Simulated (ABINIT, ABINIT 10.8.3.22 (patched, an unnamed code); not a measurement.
# WN2 (P-6m2): one start, several treatments of the self-energy

Wanted: the gap of WN2 (P-6m2) under several approximations, with cost.

Program: ABINIT 10.8.3.22 (patched build). Level of theory: LDA and many-body steps on it, plane waves. Results are calculated unless marked as measured.

### Step 1. Starting point

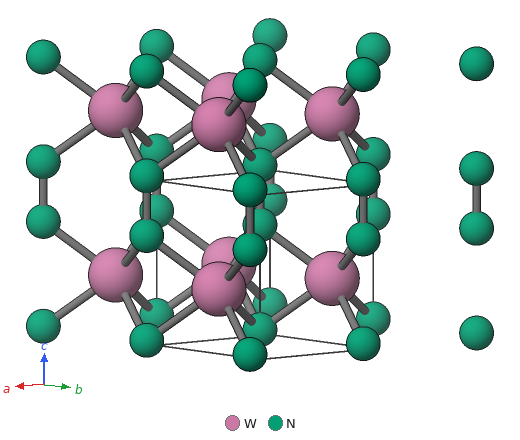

The starting structure, seen from a free direction (tungsten pink, nitrogen teal). 2×2×2 cells are drawn. Bonds to atoms that aren't drawn are left out. Some periodic images of atoms are drawn too.

The cell and positions are those that the Materials Project relaxed with its own functionals (PBE, PBE+U or r2SCAN), kept fixed. Spin-orbit coupling is left out unless a step names it.

### Step 2. Empty states on the mesh, 3×3×4 mesh, 62 bands

This step: ABINIT 10.8.3.22 (patched build); DFT, LDA, plane waves, norm-conserving pseudopotentials.

The sums over transitions need many empty states on a uniform mesh; this step solves for them.

Contents of run.abi:

```
acell 3*1.0 Angstrom
rprim 
  2.916411721865 -0.000000000017 0.000000000000
  -1.458205860918 2.525686639039 0.000000000000
  0.000000000000 0.000000000000 3.901108730000
ntypat 2
znucl 74 7
natom 3
typat 1 2 2
xred 
  0.666666666667 0.333333333333 0.500000000000
  0.000000000000 -0.000000000000 0.818249040000
  0.000000000000 -0.000000000000 0.181750960000
pp_dirpath "pseudos"
pseudos "W.upf, N.upf"
ecut 36
ngkpt 3 3 4
nshiftk 1
shiftk 0 0 0
kptopt 1
chksymbreak 0
iscf -2
irdden 1
istwfk *1
nband 62
nbdbuf 4
tolwfr 1e-09
nstep 60
prtvol 0
indata_prefix "in"
outdata_prefix "out"
tmpdata_prefix "tmp"
```

The run is started by

```
> abinit run.abi > log
```

Numbers of over 12 decimals in the logs are rounded to 6 here.

Output:

```text
.Version 10.8.3.22 of ABINIT. v10.8.2 released Aug 2026.

 Symmetries : space group P-6 m 2 (#187); Bravais hP (primitive hexag.)
[... echo of the input left out ...]
== DATASET  1 ==================================================================
-   mpi_nproc: 1, omp_nthreads: -1 (-1 if OMP is not activated)

--- !DatasetInfo
iteration_state: {dtset: 1, }
dimensions: {natom: 3, nkpt: 9, mband: 62, nsppol: 1, nspinor: 1, nspden: 1, mpw: 2041, }
cutoff_energies: {ecut:  36.0, pawecutdg:  -1.0, }
[...]
2.24477    2.28406    2.28406    2.40313    2.40313    2.46566    2.64390    2.64390
   2.65991    2.65991    2.67471    2.72413    2.74782    2.74782    2.74924    2.81685
   2.84790    2.93469    2.97208    2.99580    2.99580    3.05238
 prteigrs : prtvol=0 or 1, do not print more k-points.

== END DATASET(S) ==============================================================
================================================================================

 -outvars: echo values of variables after computation  --------
            nband          62
             nkpt           9
          spgroup         187
 [... the other variables as echoed above ...]

 Calculation completed.
```

It took 26 s on 1 MPI rank of Arm Neoverse V1, shared host; peak memory 0.07 GiB.

Numbers from this step:

```
gap                                                           : 1.260 eV
k of the valence top                                          : 0.3333, 0.3333, 0.5
k of the conduction bottom                                    : 0.3333, 0.3333, 0
least direct gap                                              : 1.652 eV
k points computed                                             : 9
lowest point of the top converged band, above the valence top : 63.8129 eV
```

On this mesh the gap is 1.260 eV.

The density comes from a self-consistent run that is not shown.

### Step 3. Screening, 3×3×4 mesh, 31 bands, screening to 114.3 eV

The RPA dielectric matrix is built and inverted for each q.

This step: RPA screening on LDA, plane waves, norm-conserving pseudopotentials.

Changes to run.abi since step 2:

```diff
@@ -21,10 +21,11 @@
 chksymbreak 0
-iscf -2
-irdden 1
 istwfk *1
-nband 62
-nbdbuf 4
-tolwfr 1e-09
-nstep 60
-prtvol 0
+occopt 1
+irdwfk 1
+optdriver 3
+nband 31
+ecuteps 4.2
+inclvkb 2
+awtr 1
+symchi 1
 indata_prefix "in"
```

The run is started by

```
> abinit run.abi > log
```

Output:

```text
.Version 10.8.3.22 of ABINIT. v10.8.2 released Aug 2026.

 Symmetries : space group P-6 m 2 (#187); Bravais hP (primitive hexag.)
[... echo of the input left out ...]
== DATASET  1 ==================================================================
-   mpi_nproc: 1, omp_nthreads: -1 (-1 if OMP is not activated)

--- !DatasetInfo
iteration_state: {dtset: 1, }
dimensions: {natom: 3, nkpt: 9, mband: 31, nsppol: 1, nspinor: 1, nspden: 1, mpw: 2041, }
cutoff_energies: {ecut:  36.0, pawecutdg:  -1.0, }
electrons: {nelect:   2.40000000E+01, charge:   0.00000000E+00, occopt:   1.00000000E+00, tsmear:   1.00000000E-02, }

 SCREENING: Calculation of the susceptibility and dielectric matrices

 Based on a program developped by R.W. Godby, V. Olevano, G. Onida, and L. Reining.
 Incorporated in ABINIT by V. Olevano, G.-M. Rignanese, and M. Torrent.
.Using double precision arithmetic ; gwpc =  8

[... cell and pseudopotentials left out ...]
--------------------------------------------------------------------------------

 ==== K-mesh for the wavefunctions ====
 Number of points in the irreducible wedge :     9
[... list of points left out ...]
 Together with 12 symmetry operations and time-reversal symmetry
 yields    36 points in the full Brillouin Zone.

 ==== Q-mesh for the screening function ====
 Number of points in the irreducible wedge :     9
[... list of points left out ...]
 Together with 12 symmetry operations and time-reversal symmetry
 yields    36 points in the full Brillouin Zone.

 setmesh: FFT mesh size selected  =    18x   18x   27
          total number of points  =         8748

 vcoul_init : cutoff-mode = AUXILIARY_FUNCTION
 q-points for optical limit:   1
     1)      0.000010    0.000020    0.000030

- screening: taking advantage of time-reversal symmetry
- Maximum band index for partially occupied states nbvw = 12
- Remaining bands to be divided among processors   nbcw = 19
- Number of bands treated by each node ~19

 Number of electrons calculated from density =   24.0000; Expected =   24.0000
 average of density, n =  0.123765
 r_s =    1.2448
 omega_plasma =   33.9355 [eV]

 calculating chi0 at frequencies [eV] :
  1    0.000000E+00    0.000000E+00
  2    0.000000E+00    3.393554E+01

--------------------------------------------------------------------------------
  q-point number  1        q = ( 0.000000, 0.000000, 0.000000) [r.l.u.]
--------------------------------------------------------------------------------
[... chi0 elements left out ...]
 For q-point:  0.000010 0.000020 0.000030
  dielectric constant =  17.0061
  dielectric constant without local fields =  18.5633

  Average fulfillment of the sum rule on Im[epsilon] for q-point    1 :     38.05  [%]
[... wings left out ...]
  q-point number  2        q = ( 0.333333, 0.000000, 0.000000) [r.l.u.]
--------------------------------------------------------------------------------
[... chi0 elements left out ...]
  Average fulfillment of the sum rule on Im[epsilon] for q-point    2 :     57.15  [%]

 [... 7 further q-points ...]
```

Elapsed: 8.2 s, on 1 MPI rank; peak memory 0.12 GiB.

This step gave:

| Item | Value |
| --- | --- |
| ε∞ with local fields, on this mesh, along the program's q direction | 17.01 |
| the same without local fields | 18.56 |
| plasma frequency | 33.94 eV |
| plane waves in the screening matrix | 97 |

Local fields lower ε∞ by 8 %. On a Γ-centred mesh this coarse the value itself is usually too large, while a short band sum pulls it down.

### Step 4. G0W0, Godby-Needs plasmon pole

The self-energy is evaluated for the states that the input lists, and the levels follow from it, in one-shot runs by the linearised quasiparticle equation.

This step: G0W0 on LDA, plane waves, norm-conserving pseudopotentials.

Changes to run.abi since step 3:

```diff
@@ -24,8 +24,19 @@
 irdwfk 1
-optdriver 3
+optdriver 4
 nband 31
+gwcalctyp 0
+ecutsigx 36
+symsigma 1
+nkptgw 3
+kptgw 
+  0.3333333333 0.3333333333 0.5000000000
+  0.3333333333 0.3333333333 0.0000000000
+  0.0000000000 0.0000000000 0.0000000000
+bdgw 
+  11 14
+  11 14
+  10 14
 ecuteps 4.2
-inclvkb 2
-awtr 1
-symchi 1
+irdscr 1
+ppmodel 1
 indata_prefix "in"
```

The run is started by

```
> abinit run.abi > log
```

Output:

```text
.Version 10.8.3.22 of ABINIT. v10.8.2 released Aug 2026.

 Symmetries : space group P-6 m 2 (#187); Bravais hP (primitive hexag.)
[... echo of the input left out ...]
== DATASET  1 ==================================================================
-   mpi_nproc: 1, omp_nthreads: -1 (-1 if OMP is not activated)

--- !DatasetInfo
iteration_state: {dtset: 1, }
dimensions: {natom: 3, nkpt: 9, mband: 31, nsppol: 1, nspinor: 1, nspden: 1, mpw: 2041, }
cutoff_energies: {ecut:  36.0, pawecutdg:  -1.0, }
electrons: {nelect:   2.40000000E+01, charge:   0.00000000E+00, occopt:   1.00000000E+00, tsmear:   1.00000000E-02, }

 SIGMA: Calculation of the GW corrections

 Based on a program developped by R.W. Godby, V. Olevano, G. Onida, and L. Reining.
 Incorporated in ABINIT by V. Olevano, G.-M. Rignanese, and M. Torrent.
.Using double precision arithmetic ; gwpc =  8

[... cell and pseudopotentials left out ...]
--------------------------------------------------------------------------------

 ==== K-mesh for the wavefunctions ====
 Number of points in the irreducible wedge :     9
[... list of points left out ...]
 Together with 12 symmetry operations and time-reversal symmetry
 yields    36 points in the full Brillouin Zone.

 ==== Q-mesh for screening function ====
 Number of points in the irreducible wedge :     9
[... list of points left out ...]
 Together with 12 symmetry operations and time-reversal symmetry
 yields    36 points in the full Brillouin Zone.

 vcoul_init : cutoff-mode = AUXILIARY_FUNCTION
 q-points for optical limit:   1
     1)      0.000010    0.000020    0.000030
 setmesh: FFT mesh size selected  =    25x   25x   40
          total number of points  =        25000

 Number of electrons calculated from density =   24.0000; Expected =   24.0000
 average of density, n =  0.123765
 r_s =    1.2448
 omega_plasma =   33.9355 [eV]

 === KS Band Gaps ===
  >>>> For spin  1
   Minimum direct gap =   1.6519 [eV], located at k-point      :   0.3333  0.3333  0.5000
   Fundamental gap    =   1.2604 [eV], Top of valence bands at :   0.3333  0.3333  0.5000
                                       Bottom of conduction at :   0.3333  0.3333  0.0000
 SIGMA fundamental parameters:
 PLASMON POLE MODEL  1
 number of plane-waves for SigmaX                 2041
 number of plane-waves for SigmaC and W             97
 number of plane-waves for wavefunctions          2041
 number of bands                                    31
 number of independent spin polarizations            1
 number of spinorial components                      1
 number of k-points in IBZ                           9
 number of q-points in IBZ                           9
 number of symmetry operations                      12
 number of k-points in BZ                           36
 number of q-points in BZ                           36
 number of frequencies for dSigma/dE                 9
 frequency step for dSigma/dE [eV]                0.25
 number of omega for Sigma on real axis              0
 max omega for Sigma on real axis  [eV]           0.00
 zcut for avoiding poles [eV]                     0.10

 EPSILON^-1 parameters (SCR file):
 dimension of the eps^-1 matrix on file             97
 dimension of the eps^-1 matrix used                97
 number of plane-waves for wavefunctions          2041
 number of bands                                    31
 number of q-points in IBZ                           9
 number of frequencies                               2
 number of real frequencies                          1
 number of imag frequencies                          1

 matrix elements of self-energy operator (all in [eV])

 Perturbative Calculation

--- !SelfEnergy_ee
iteration_state: {dtset: 1, }
kpoint     : [   0.333,    0.333,    0.500, ]
spin       : 1
KS_gap     :    1.652
QP_gap     :    2.063
Delta_QP_KS:    0.411
data: !SigmaeeData |
     Band     E0 <VxcDFT>   SigX SigC(E0)      Z dSigC/dE  Sig(E)    E-E0       E
       11  10.580 -15.275 -17.954   3.368   0.812  -0.232 -14.716   0.559  11.139
       12  14.224 -17.990 -18.782   2.222   0.810  -0.234 -16.832   1.158  15.382
       13  15.875 -17.786 -12.303  -3.559   0.816  -0.226 -16.217   1.569  17.445
       14  16.050 -17.592 -12.518  -2.988   0.819  -0.221 -15.884   1.708  17.759

--- !SelfEnergy_ee
iteration_state: {dtset: 1, }
kpoint     : [   0.333,    0.333,    0.000, ]
spin       : 1
KS_gap     :    2.046
QP_gap     :    2.841
Delta_QP_KS:    0.796
data: !SigmaeeData |
     Band     E0 <VxcDFT>   SigX SigC(E0)      Z dSigC/dE  Sig(E)    E-E0       E
       11  12.821 -16.371 -17.254   2.115   0.819  -0.221 -15.362   1.009  13.830
       12  13.438 -17.775 -20.404   3.698   0.800  -0.250 -16.920   0.855  14.293
[...]
--- !SelfEnergy_ee
iteration_state: {dtset: 1, }
kpoint     : [   0.000,    0.000,    0.000, ]
spin       : 1
KS_gap     :    2.511
QP_gap     :    3.170
Delta_QP_KS:    0.659
data: !SigmaeeData |
     Band     E0 <VxcDFT>   SigX SigC(E0)      Z dSigC/dE  Sig(E)    E-E0       E
[...]
12  13.045 -16.557 -17.248   1.988   0.819  -0.220 -15.494   1.063  14.108
       13  15.556 -17.597 -12.717  -2.771   0.817  -0.225 -15.875   1.722  17.278
       14  15.556 -17.597 -12.717  -2.771   0.817  -0.225 -15.875   1.722  17.278

== END DATASET(S) ==============================================================
================================================================================

 -outvars: echo values of variables after computation  --------
           etotal      0.0000000000E+00
            nband          31
             nkpt           9
          spgroup         187
 [... the other variables as echoed above ...]

 Calculation completed.
```

The job ended after 4.9 s (1 MPI rank; peak memory 0.13 GiB).

This step gave:

```
G0W0 gap on the points computed              : 1.753 eV
starting gap on the mesh                     : 1.260 eV
k of the valence top                         : 0.3333, 0.3333, 0.5
k of the conduction bottom                   : 0.3333, 0.3333, 0
Z at the valence top                         : 0.81
Z at the conduction bottom                   : 0.819
least direct G0W0 gap on the computed points : 2.063 eV
```

The gap on the mesh goes from 1.26 eV to 1.75 eV, a correction of +0.49 eV.

### Step 5. G0W0, Hybertsen-Louie plasmon pole

Changes to run.abi since step 4:

```diff
@@ -40,3 +40,3 @@
 irdscr 1
-ppmodel 1
+ppmodel 2
 indata_prefix "in"
```

The run is started by

```
> abinit run.abi > log
```

Output:

```text
.Version 10.8.3.22 of ABINIT. v10.8.2 released Aug 2026.

 Symmetries : space group P-6 m 2 (#187); Bravais hP (primitive hexag.)
[... echo of the input left out ...]
== DATASET  1 ==================================================================
-   mpi_nproc: 1, omp_nthreads: -1 (-1 if OMP is not activated)

--- !DatasetInfo
iteration_state: {dtset: 1, }
dimensions: {natom: 3, nkpt: 9, mband: 31, nsppol: 1, nspinor: 1, nspden: 1, mpw: 2041, }
cutoff_energies: {ecut:  36.0, pawecutdg:  -1.0, }
electrons: {nelect:   2.40000000E+01, charge:   0.00000000E+00, occopt:   1.00000000E+00, tsmear:   1.00000000E-02, }

 SIGMA: Calculation of the GW corrections

 Based on a program developped by R.W. Godby, V. Olevano, G. Onida, and L. Reining.
 Incorporated in ABINIT by V. Olevano, G.-M. Rignanese, and M. Torrent.
.Using double precision arithmetic ; gwpc =  8

[... cell and pseudopotentials left out ...]
--------------------------------------------------------------------------------

 ==== K-mesh for the wavefunctions ====
 Number of points in the irreducible wedge :     9
[... list of points left out ...]
 Together with 12 symmetry operations and time-reversal symmetry
 yields    36 points in the full Brillouin Zone.

 ==== Q-mesh for screening function ====
 Number of points in the irreducible wedge :     9
[... list of points left out ...]
 Together with 12 symmetry operations and time-reversal symmetry
 yields    36 points in the full Brillouin Zone.

 vcoul_init : cutoff-mode = AUXILIARY_FUNCTION
 q-points for optical limit:   1
     1)      0.000010    0.000020    0.000030
 setmesh: FFT mesh size selected  =    25x   25x   40
          total number of points  =        25000

 Number of electrons calculated from density =   24.0000; Expected =   24.0000
[...]
number of plane-waves for wavefunctions          2041
 number of bands                                    31
 number of q-points in IBZ                           9
 number of frequencies                               2
 number of real frequencies                          1
 number of imag frequencies                          1

 matrix elements of self-energy operator (all in [eV])

 Perturbative Calculation

--- !SelfEnergy_ee
iteration_state: {dtset: 1, }
kpoint     : [   0.333,    0.333,    0.500, ]
spin       : 1
KS_gap     :    1.652
QP_gap     :    2.083
Delta_QP_KS:    0.431
data: !SigmaeeData |
     Band     E0 <VxcDFT>   SigX SigC(E0)      Z dSigC/dE  Sig(E)    E-E0       E
       11  10.580 -15.275 -17.954   3.200   0.857  -0.166 -14.829   0.446  11.026
       12  14.224 -17.990 -18.782   2.254   0.860  -0.163 -16.733   1.257  15.480
       13  15.875 -17.786 -12.303  -3.522   0.861  -0.161 -16.098   1.688  17.564
[...]
--- !SelfEnergy_ee
iteration_state: {dtset: 1, }
kpoint     : [   0.333,    0.333,    0.000, ]
spin       : 1
KS_gap     :    2.046
QP_gap     :    3.002
Delta_QP_KS:    0.957
data: !SigmaeeData |
     Band     E0 <VxcDFT>   SigX SigC(E0)      Z dSigC/dE  Sig(E)    E-E0       E
[...]
--- !SelfEnergy_ee
iteration_state: {dtset: 1, }
kpoint     : [   0.000,    0.000,    0.000, ]
spin       : 1
KS_gap     :    2.511
QP_gap     :    3.226
Delta_QP_KS:    0.715
data: !SigmaeeData |
     Band     E0 <VxcDFT>   SigX SigC(E0)      Z dSigC/dE  Sig(E)    E-E0       E
[...]
13  15.556 -17.597 -12.717  -2.754   0.863  -0.159 -15.763   1.834  17.390
       14  15.556 -17.597 -12.717  -2.754   0.863  -0.159 -15.763   1.834  17.390

== END DATASET(S) ==============================================================
================================================================================

 -outvars: echo values of variables after computation  --------
           etotal      0.0000000000E+00
            nband          31
             nkpt           9
          spgroup         187
 [... the other variables as echoed above ...]

 Calculation completed.
```

Wall time 5.3 s (1 MPI rank); peak memory 0.13 GiB.

This step gave:

- G0W0 gap on the points computed: 1.789 eV
- starting gap on the mesh: 1.260 eV
- k of the valence top: 0.3333, 0.3333, 0.5
- k of the conduction bottom: 0.3333, 0.3333, 0
- Z at the valence top: 0.86
- Z at the conduction bottom: 0.864
- least direct G0W0 gap on the computed points: 2.084 eV

Against G0W0 in ABINIT (3×3×4 mesh, 31 bands, screening to 114.3 eV, Godby-Needs plasmon pole), the gap moves by +0.036 eV.

### Step 6. G0W0, von der Linden-Horsch plasmon pole

Changes to run.abi since step 5:

```diff
@@ -40,3 +40,3 @@
 irdscr 1
-ppmodel 2
+ppmodel 3
 indata_prefix "in"
```

The run is started by

```
> abinit run.abi > log
```

Output:

```text
.Version 10.8.3.22 of ABINIT. v10.8.2 released Aug 2026.

 Symmetries : space group P-6 m 2 (#187); Bravais hP (primitive hexag.)
[... echo of the input left out ...]
== DATASET  1 ==================================================================
-   mpi_nproc: 1, omp_nthreads: -1 (-1 if OMP is not activated)

--- !DatasetInfo
iteration_state: {dtset: 1, }
dimensions: {natom: 3, nkpt: 9, mband: 31, nsppol: 1, nspinor: 1, nspden: 1, mpw: 2041, }
cutoff_energies: {ecut:  36.0, pawecutdg:  -1.0, }
[...]
Band     E0 <VxcDFT>   SigX SigC(E0)      Z dSigC/dE  Sig(E)    E-E0       E
[...]
13  15.556 -17.597 -12.717  -2.730   0.854  -0.172 -15.762   1.835  17.391
       14  15.556 -17.597 -12.717  -2.730   0.854  -0.172 -15.762   1.835  17.391

== END DATASET(S) ==============================================================
================================================================================

 -outvars: echo values of variables after computation  --------
           etotal      0.0000000000E+00
            nband          31
             nkpt           9
          spgroup         187
 [... the other variables as echoed above ...]

 Calculation completed.
```

Run time: 3.5 s. Hardware: 1 MPI rank; peak memory 0.13 GiB.

Numbers from this step:

* G0W0 gap on the points computed: 1.764 eV
* starting gap on the mesh: 1.260 eV
* k of the valence top: 0.3333, 0.3333, 0.5
* k of the conduction bottom: 0.3333, 0.3333, 0
* least direct G0W0 gap on the computed points: 2.106 eV

Against G0W0 in ABINIT (3×3×4 mesh, 31 bands, screening to 114.3 eV, Godby-Needs plasmon pole), the gap moves by +0.011 eV.

(Part 1 of 2 ends here.)

[Paths, hosts, dates, memory and timing lines, banners, echoed tables and standing remarks are left out of the program output.]

[Logs are printed without paths, hosts, clocks, repeated set-up lines and the standing remarks that a program may print on its own settings, such as how far it seeks lower states.]

[Runs of the session that timed out or met a known fault of the program may be left out.]

[Hosts, paths, dates, database ids (printed as entryN), source tags and the programs' standing remarks are cut or masked in the printed files.]

[G0W0 gaps are taken among the corrected bands and points alone; a level outside them can change the order at an edge.]

[Where the unnamed code stands beside ABINIT at settings called matched, ABINIT's density can come from a denser mesh and the files from another edition; pairs whose starting gaps differed by over 0.03 eV were left out, so agreement reads better than it is.]
